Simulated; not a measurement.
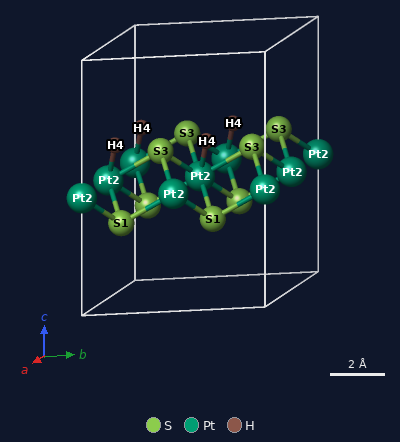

*The starting structure (ball-and-stick view of the 2 × 2 repeat of the cell, with the vacuum cut short, seen slightly off an axis; atoms are numbered from 1 in the order of the input). An atom can appear more than once, as a periodic image.*

Run report: PtHS$_{2}$, geometry relaxation (part 1 of 3)

- system: PtHS$_{2}$ (slab, 4 atoms in the cell)
- method: DFT PBE+D3(BJ), scalar-relativistic, plane waves, PAW, PAW set soft_1, spin-polarised

The structure derives from an entry of the Crystallography Open Database. The input holds or restrains some coordinates. Forces given for the steps count only the free coordinates. Figures and captions count atoms from 1; the log counts them from 0 in places.

**What the program printed**
```
Engine: dft, x86_64-unknown-linux-gnu
Pseudopotentials: kind: paw
Pseudopotential: S, paw, valence charge 6, recommended cutoff 420 eV (normal), [file]
Pseudopotential: Pt, paw, valence charge 18, recommended cutoff 420 eV (normal), [file]
Pseudopotential: H, paw, valence charge 1, recommended cutoff 420 eV (normal), [file]
Functional definition: PBE
  parameter kappa = 0.804
  parameter beta = 0.06672455060314922
  exchange = pbe_x(kappa = kappa, mu = beta*pi^2/3)
  correlation = pbe_c(beta = beta)
Crystal: 4 atoms, lattice volume = 195.338 Å³
Basis set: ecut = 420 eV, 3775 PW (Γ), exchange–correlation on 48×48×250 points (8 copies of the dense FFT grid, shifted against one another)
Bands: 20, of which v1, the nominal top of the filled ones, is band 16 counted from 1 (15 counted from 0)
Symmetry: 2 space group operations
k-points: 25 of 81 (time reversal used)
Non-local potential: S, projectors of the file, l = 0: 2, l = 1: 2, l = 2: 1
Non-local potential: Pt, projectors of the file, l = 0: 3, l = 1: 2, l = 2: 2, l = 3: 1
Non-local potential: H, projectors of the file, l = 0: 2, l = 1: 1
PAW form: soft (Blöchl's): semilocal exchange-correlation on the pseudo side does not see the compensation charge
PAW one-centre angular grid: S, 110 points (default); XC on 64 Gauss nodes
PAW one-centre angular grid: Pt, 590 points (default); XC on 64 Gauss nodes
PAW one-centre angular grid: H, 110 points (default); XC on 64 Gauss nodes
Initial density: superposition of atomic densities (neutral atoms: chi_scale 0, normalization atom)
Starting moments: Σ|m| = 1 μB on 1 of 4 sites
Initial wavefunctions: pseudopotential atomic-orbital guess
Functional: x = pbe(κ = 0.804, μ = 0.2195149727645171), c = pbe(β = 0.06672455060314922)
SCF iter   1: F=—  HF=-14345.502677 eV  |F-HF|=—  |Δ(HF+E_count)|=         —  Δρ=2.82e-2 (↑2.51e-2 ↓2.82e-2)  dr2=6.44e0  dr2_m=1.31e-1  M=0.431 μB ∫|m|=0.476 μB  β_m=0.30  ethr=3.10e-3  p=-0.000 e·Å  D=-5.89e-7 V/Å  ΔV_dip=0.00 eV  dr2_dipole=1.49e-2  V_vac-E_F(+/−)=4.39/4.39 eV  ⟨swp⟩=10.2  Hψ=7282  notcnv=0
efield: sawtooth ramp at fractional position 0.7799 (placed from the atoms, in the widest stretch of the axis that holds none; the zero of the levels goes with the place), width 0.0400; the density the first Hamiltonian is built on has a dipole p = -0.000 e·Å; the dipole correction subtracts the counter field D = -5.89e-7 V/Å, which shifts the + side's vacuum level by +0.00 eV against the − side's; the planar-averaged density in the ramp window peaks in size at 5.3e-6 e/Å³
preconditioner: auto → none  [insulator: Δε(μ)=0.074 eV  Ē_g=9.607 eV  σ=0.050 eV  W_gap=0.68  n_scr=10 (ndim 8)  ℏωp=12.7 eV  f_vac=0.660  D(μ)=1.65/eV (n_scr^D=6)  ε∞_Penn≈2.8]
SCF iter   2: F=—  HF=-14344.861397 eV  |F-HF|=—  |Δ(HF+E_count)|=   6.41e-1  Δρ=1.42e-2 (↑1.29e-2 ↓1.42e-2)  dr2=1.86e0  dr2_m=1.00e-1  M=0.392 μB ∫|m|=0.439 μB  β_m=0.30  ethr=3.10e-3  p=0.054 e·Å  D=4.99e-2 V/Å  ΔV_dip=-0.90 eV  dr2_dipole=6.25e-2  V_vac-E_F(+/−)=5.33/6.23 eV  ⟨swp⟩=4.2  Hψ=3060  notcnv=0  defer=14  κ⁻¹=1.0e0(r=1)
preconditioner: auto → LDOS  [metal: Δε(μ)=0.027 eV  Ē_g=9.932 eV  σ=0.050 eV  W_gap=0.29  n_scr=10 (ndim 8)  ℏωp=12.7 eV  f_vac=0.661  D(μ)=2.28/eV (n_scr^D=8)]
spin=Collinear: LDOS preconditioning applied to the charge; magnetization (m = ρ↑ − ρ↓) channel mixes plain (no charge-response kernel on spin).
SCF iter   3: F=—  HF=-14344.687866 eV  |F-HF|=—  |Δ(HF+E_count)|=   1.74e-1  Δρ=1.08e-2 (↑8.06e-3 ↓1.08e-2)  dr2=2.25e-1  dr2_m=6.73e-2  M=0.281 μB ∫|m|=0.331 μB  β_m=0.30  ethr=3.10e-3  p=0.035 e·Å  D=3.26e-2 V/Å  ΔV_dip=-0.59 eV  dr2_dipole=9.23e-3  V_vac-E_F(+/−)=4.98/5.56 eV  ⟨swp⟩=3.4  Hψ=1993  notcnv=0  defer=14  κ⁻¹=3.5e-3(r=2)
SCF iter   4: F=—  HF=-14344.732922 eV  |F-HF|=—  |Δ(HF+E_count)|=   4.51e-2  Δρ=6.75e-3 (↑4.29e-3 ↓6.75e-3)  dr2=3.53e-2  dr2_m=4.62e-2  M=0.251 μB ∫|m|=0.294 μB  β_m=0.30  ethr=7.25e-4  p=0.033 e·Å  D=3.09e-2 V/Å  ΔV_dip=-0.56 eV  dr2_dipole=1.68e-3  V_vac-E_F(+/−)=4.72/5.28 eV  ⟨swp⟩=2.9  Hψ=1740  notcnv=0  defer=14  κ⁻¹=7.3e-4(r=3)
SCF iter   5: F=—  HF=-14344.775003 eV  |F-HF|=—  |Δ(HF+E_count)|=   4.21e-2  Δρ=5.04e-3 (↑3.70e-3 ↓5.04e-3)  dr2=6.49e-3  dr2_m=3.36e-2  M=0.203 μB ∫|m|=0.244 μB  β_m=0.30  ethr=1.14e-4  p=0.033 e·Å  D=3.09e-2 V/Å  ΔV_dip=-0.56 eV  dr2_dipole=3.86e-4  V_vac-E_F(+/−)=4.64/5.19 eV  ⟨swp⟩=2.1  Hψ=1659  notcnv=0  defer=14  κ⁻¹=1.4e-4(r=4)
SCF iter   6: F=—  HF=-14344.803831 eV  |F-HF|=—  |Δ(HF+E_count)|=   2.88e-2  Δρ=3.95e-3 (↑3.19e-3 ↓3.95e-3)  dr2=2.36e-3  dr2_m=2.24e-2  M=0.183 μB ∫|m|=0.218 μB  β_m=0.30  ethr=2.09e-5  p=0.033 e·Å  D=3.04e-2 V/Å  ΔV_dip=-0.55 eV  dr2_dipole=1.39e-4  V_vac-E_F(+/−)=4.62/5.16 eV  ⟨swp⟩=2.0  Hψ=1787  notcnv=0  defer=14  κ⁻¹=8.5e-6(r=5)
SCF iter   7: F=—  HF=-14344.821901 eV  |F-HF|=—  |Δ(HF+E_count)|=   1.81e-2  Δρ=2.96e-3 (↑2.78e-3 ↓2.96e-3)  dr2=3.06e-4  dr2_m=1.46e-2  M=0.171 μB ∫|m|=0.201 μB  β_m=0.30  ethr=7.61e-6  p=0.032 e·Å  D=2.93e-2 V/Å  ΔV_dip=-0.53 eV  dr2_dipole=2.95e-7  V_vac-E_F(+/−)=4.61/5.14 eV  ⟨swp⟩=2.2  Hψ=1797  notcnv=0  defer=16  κ⁻¹=4.7e-6(r=6)
SCF iter   8: F=—  HF=-14344.832865 eV  |F-HF|=—  |Δ(HF+E_count)|=   1.10e-2  Δρ=2.42e-3 (↑2.16e-3 ↓2.42e-3)  dr2=2.13e-4  dr2_m=9.38e-3  M=0.159 μB ∫|m|=0.186 μB  β_m=0.72  ethr=9.88e-7  p=0.032 e·Å  D=2.92e-2 V/Å  ΔV_dip=-0.53 eV  dr2_dipole=8.12e-6  V_vac-E_F(+/−)=4.63/5.15 eV  ⟨swp⟩=3.0  Hψ=1850  notcnv=0  defer=16
Mixer restart at iter 8: flushing history
spin-set hold released at iteration 8 (site moments contracting): the magnetisation degrees of freedom join the quasi-Newton model from the next iteration; the mixer history was flushed
SCF iter   9: F=—  HF=-14344.846665 eV  |F-HF|=—  |Δ(HF+E_count)|=   1.38e-2  Δρ=1.57e-3 (↑1.11e-3 ↓1.57e-3)  dr2=8.49e-4  dr2_m=3.18e-3  M=0.123 μB ∫|m|=0.143 μB  β_m=0.51  ethr=6.87e-7  p=0.032 e·Å  D=2.92e-2 V/Å  ΔV_dip=-0.53 eV  dr2_dipole=8.09e-5  V_vac-E_F(+/−)=4.64/5.17 eV  ⟨swp⟩=3.4  Hψ=2250  notcnv=0  defer=16
density mixer auto → msr1: a metal under ldos (density of states about μ 0.75 of a free-electron gas's, 10 screened modes)
SCF iter  10: F=—  HF=-14344.855243 eV  |F-HF|=—  |Δ(HF+E_count)|=   8.58e-3  Δρ=8.50e-4 (↑4.91e-4 ↓8.50e-4)  dr2=1.82e-3  dr2_m=6.30e-4  M=0.045 μB ∫|m|=0.059 μB  β_m=0.75  ethr=6.87e-7  p=0.031 e·Å  D=2.88e-2 V/Å  ΔV_dip=-0.52 eV  dr2_dipole=2.62e-4  V_vac-E_F(+/−)=4.66/5.18 eV  ⟨swp⟩=3.8  Hψ=2444  notcnv=0  defer=16
SCF iter  11: F=—  HF=-14344.856294 eV  |F-HF|=—  |Δ(HF+E_count)|=   1.05e-3  Δρ=5.72e-4 (↑2.89e-4 ↓5.72e-4)  dr2=7.54e-4  dr2_m=2.66e-4  M=0.028 μB ∫|m|=0.037 μB  β_m=0.88  ethr=6.87e-7  p=0.030 e·Å  D=2.80e-2 V/Å  ΔV_dip=-0.50 eV  dr2_dipole=9.13e-5  V_vac-E_F(+/−)=4.67/5.18 eV  ⟨swp⟩=2.2  Hψ=1666  notcnv=0  defer=16
SCF iter  12: F=—  HF=-14344.856793 eV  |F-HF|=—  |Δ(HF+E_count)|=   4.99e-4  Δρ=2.48e-4 (↑1.58e-4 ↓2.48e-4)  dr2=2.91e-4  dr2_m=4.31e-5  M=0.011 μB ∫|m|=0.015 μB  β_m=0.74  ethr=6.87e-7  p=0.030 e·Å  D=2.75e-2 V/Å  ΔV_dip=-0.49 eV  dr2_dipole=3.85e-5  V_vac-E_F(+/−)=4.68/5.17 eV  ⟨swp⟩=2.5  Hψ=1622  notcnv=0  defer=16
SCF iter  13: F=—  HF=-14344.856907 eV  |F-HF|=—  |Δ(HF+E_count)|=   1.14e-4  Δρ=5.91e-5 (↑2.56e-5 ↓5.91e-5)  dr2=1.17e-5  dr2_m=1.07e-6  M=0.002 μB ∫|m|=0.002 μB  β_m=0.72  ethr=6.87e-7  p=0.029 e·Å  D=2.71e-2 V/Å  ΔV_dip=-0.49 eV  dr2_dipole=7.92e-8  V_vac-E_F(+/−)=4.68/5.17 eV  ⟨swp⟩=2.0  Hψ=1583  notcnv=0  defer=16
SCF iter  14: F=—  HF=-14344.856911 eV  |F-HF|=—  |Δ(HF+E_count)|=   3.91e-6  Δρ=2.58e-5 (↑1.98e-5 ↓2.58e-5)  dr2=2.66e-6  dr2_m=3.63e-7  M=-0.001 μB ∫|m|=0.001 μB  β_m=0.77  ethr=3.78e-8  p=0.029 e·Å  D=2.71e-2 V/Å  ΔV_dip=-0.49 eV  dr2_dipole=1.34e-7  V_vac-E_F(+/−)=4.68/5.17 eV  ⟨swp⟩=20.5  Hψ=10713  notcnv=0
SCF iter  15: F=—  HF=-14344.856911 eV  |F-HF|=—  |Δ(HF+E_count)|=   6.33e-7  Δρ=1.17e-5 (↑1.17e-5 ↓8.34e-6)  dr2=3.36e-7  dr2_m=1.38e-7  M=-0.001 μB ∫|m|=0.001 μB  β_m=0.71  ethr=8.57e-9  p=0.029 e·Å  D=2.71e-2 V/Å  ΔV_dip=-0.49 eV  dr2_dipole=2.43e-8  V_vac-E_F(+/−)=4.68/5.17 eV  ⟨swp⟩=15.1  Hψ=9086  notcnv=0
SCF iter  16: F=—  HF=-14344.856911 eV  |F-HF|=—  |Δ(HF+E_count)|=   3.00e-7  Δρ=5.50e-6 (↑5.50e-6 ↓3.82e-6)  dr2=2.75e-8  dr2_m=3.27e-8  M=-0.000 μB ∫|m|=0.000 μB  β_m=0.85  ethr=1.08e-9  p=0.029 e·Å  D=2.71e-2 V/Å  ΔV_dip=-0.49 eV  dr2_dipole=1.56e-9  V_vac-E_F(+/−)=4.68/5.17 eV  ⟨swp⟩=13.7  Hψ=8474  notcnv=0
SCF iter  17: F=-14344.856912 eV  HF=-14344.856912 eV  |F-HF|=1.52e-8  |Δ(HF+E_count)|=   7.33e-8  Δρ=1.64e-6 (↑1.56e-6 ↓1.64e-6)  dr2=2.44e-8  dr2_m=2.44e-9  M=-0.000 μB ∫|m|=0.000 μB  ethr=8.87e-11  p=0.029 e·Å  D=2.71e-2 V/Å  ΔV_dip=-0.49 eV  dr2_dipole=2.97e-9  V_vac-E_F(+/−)=4.68/5.17 eV  ⟨swp⟩=12.0  Hψ=7925  notcnv=0
WARN: the starting moments were not kept: the SCF closed with an absolute magnetisation of 8.7e-5 μB, where they sum to 1 μB in size (1 site). That is at most 0.1 of that sum. Measured as dr2_m measures the in/out step, that magnetisation stands 1.3e-9 eV from none, at or under the dr2_threshold of 1.6e-5 eV: it is no larger than a step whose dr2_m would equal this threshold. The system may hold no moment; this SCF shows only that its start led to no more than that. To try another start: raise the starting moments (crystal.atoms[].spin, magnetization.per_species, magnetization.initial_magnetization, or on a non-collinear deck that types none of these the spinor_matrix: blocks that start its atoms; where the total moment is fixed, keep their sum and leave initial_magnetization as it is; typed ones take the place of any that the run laid by itself, positive ones on a crystal's lanthanoids without a Hubbard term where scf.initial_density.shell_occupations: [] is typed) or, if the notice of its spin-set hold's release reads "site moments contracting" or "site moments show no strong build", lengthen the hold (scf.mixing.spin_hold: { on: { confirm: 4 } }). Each may lead to a state that holds a moment. A second SCF, from the converged charge density, with the starting moments and any scf.initial_density.shell_occupations laid on it anew, would have followed, and was not run: the deck does not ask for one (magnetization.retry_lost_moments is false, the default). To let it run, set magnetization.retry_lost_moments: true and run the deck again, where that key's refused combinations let it; where memory then withholds it, that run's warning says so.
SCF 1 converged in 17 iterations: F = -14344.856912 eV  dr2 = 2.44e-8
  greatest PAW one-centre occupation: 1.000 electrons in one spin orbital (limit 2), on the Pt atom at site 1 (counted from 0), in its partial waves of l = 0
relax step   1: F+E_penalty+E_count = -14344.85691153 eV  Δ(F+E_penalty+E_count) = +0.000e0 eV  max|allowed force component| = 3.053e-1 eV/Å  Δτ_max = 0.0000 Å  (17 SCF iters, dr2 threshold 1.56e-5 eV, accepted)
Initial density: handed on by an earlier stage of this run
Starting moments: Σ|m| = 1 μB on 1 of 4 sites; this step starts from the density that it was given
Initial wavefunctions: those handed on with the density
iter 1 solved again at ethr=9.01e-6 eV; its pass at ethr=3.10e-3 eV (dr2=2.79e-3 eV) is discarded
```

Cost: the PBE+D3(BJ) relaxation behind this (4 atoms in its input) took 58 s of wall time on one thread of Intel Xeon 6975P-C (Granite Rapids), with a peak memory of 0.52 GiB. Launch command: `dft run input.yaml --threads 1 --pin off --max-ram 3072MiB --backend cpu --events-out ev --progress --plain --runs-dir out`. The host was shared with other jobs. The program was a development build.
